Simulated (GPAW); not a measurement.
Consider NaHO (P2_1).

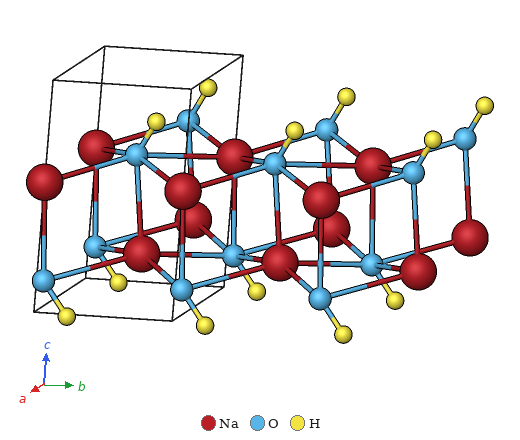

The structure (sodium red, oxygen blue, hydrogen yellow). 2×3×1 cells are drawn.

```
Na O H
1.0
     3.42587    0.00000    0.00000
     0.00000    3.34644    0.00000
    -1.57462    0.00000    5.05566
Na O H
2 2 2
Direct
  0.84054 0.29660 0.69438
  0.15946 0.79660 0.30562
  0.63468 0.27380 0.23872
  0.36532 0.77380 0.76128
  0.54120 0.42955 0.07654
  0.45880 0.92955 0.92346
```

Absorber: atom 3, with 1 H at 0.97 Å, 3 Na at 2.30 to 2.38 Å and 2 Na at 2.46 to 2.49 Å (6-fold, site symmetry 1). Method: GPAW, LDA, full core hole (charged cell), 24-atom cell with 6.3 Å between holes, 4×4×3 k points, dipole transitions, Gaussian full width 0.9 eV up to 4 eV, rising linearly to 3.5 eV at 25 eV.

Q: Predict the near-edge structure at the O K edge.

Main maxima up to 24 eV above the zero (height): 1.5 eV (0.88), 4.0 eV (2.36), 5.5 eV (2.20), 13.2 eV (0.96) and 20.1 eV (1.09). A K edge sees empty p states on the absorber. The total-energy difference plus the lowest empty eigenvalue puts the zero at 535.23 eV. One term is added: -8.83 eV, since the hole is spin-paired here and a spin-polarised one costs that much less in the free atom (computed apart). The photon energy is then 526.40 eV. The functional and the charged cell's background leave an error in such absolute values: in the free atom LDA prices this hole 4.1 eV below PBE (computed apart), and PBE is itself good to a few eV.

The O K spectrum (energy from the lowest empty level; intensity scaled to a mean of 1 over the first 20 eV; polarised curves are means over the symmetry-equivalent atoms):

```tsv
E (eV)	isotropic	ε ∥ x	ε ∥ y	ε ∥ z
-2.0	0.00	0.00	0.00	0.00
-0.5	0.01	0.00	0.00	0.01
1.0	0.59	0.04	0.36	1.37
2.5	1.10	0.80	1.27	1.21
4.0	2.36	1.91	1.89	3.29
5.5	2.20	0.98	2.93	2.69
7.0	1.22	1.29	1.18	1.20
8.5	0.59	0.58	0.76	0.43
10.0	0.53	0.70	0.38	0.53
11.5	0.72	0.93	0.49	0.74
13.0	0.95	0.98	0.82	1.04
14.5	0.76	0.66	0.74	0.89
16.0	0.64	0.61	0.58	0.74
17.5	0.71	0.81	0.67	0.64
19.0	0.99	1.11	1.02	0.84
20.5	1.07	1.09	1.05	1.07
22.0	0.91	0.81	0.86	1.06
23.5	0.80	0.58	0.78	1.04
25.0	0.73	0.53	0.69	0.97
26.5	0.61	0.51	0.57	0.76
28.0	0.51	0.44	0.52	0.55
29.5	0.51	0.44	0.61	0.48
31.0	0.59	0.52	0.71	0.53
```

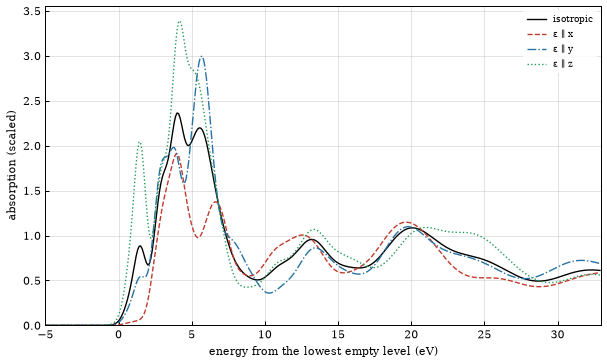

The O K edge.

The holes are only 6.3 Å apart, so the shape is probably not converged with cell size; no larger cell was run here. The mesh is coarse (0.33 Å⁻¹ between points), so small maxima may be mesh ripples. The structure is a computed Materials Project entry and may be a hypothetical form.

What the underlying runs cost (GPAW, LDA, NaHO, cutoff 500 eV), all on 4 MPI ranks of Arm Neoverse V2, shared host:

| run | atoms | k-mesh | spectrum's k-mesh | empty bands | core hole | wall time |
| --- | --- | --- | --- | --- | --- | --- |
| SCF | 6 | 8×7×5 | – | – | – | 20 s |
| core-level spectrum | 24 | 3×3×3 | 4×4×3 | 141 | FCH | 4.6 min |

[Banner, clock and machine lines of the logs are left out without a mark of their own.]

[Logs are printed without paths, hosts, clocks, repeated set-up lines and the standing remarks that a program may print on its own settings, such as how far it seeks lower states.]

[Hosts, paths, dates, database ids (printed as entryN), source tags and the programs' standing remarks are cut or masked in the printed files.]

[Lists of maxima count a maximum above −3 eV only where it reaches 4 % of the highest in the window and stands out from its surroundings by 2 % of it (1.5 % where it reaches 55 %); shoulders and weaker maxima are passed over, and of the rest the first, up to two pre-edge ones and the few strongest are named.]
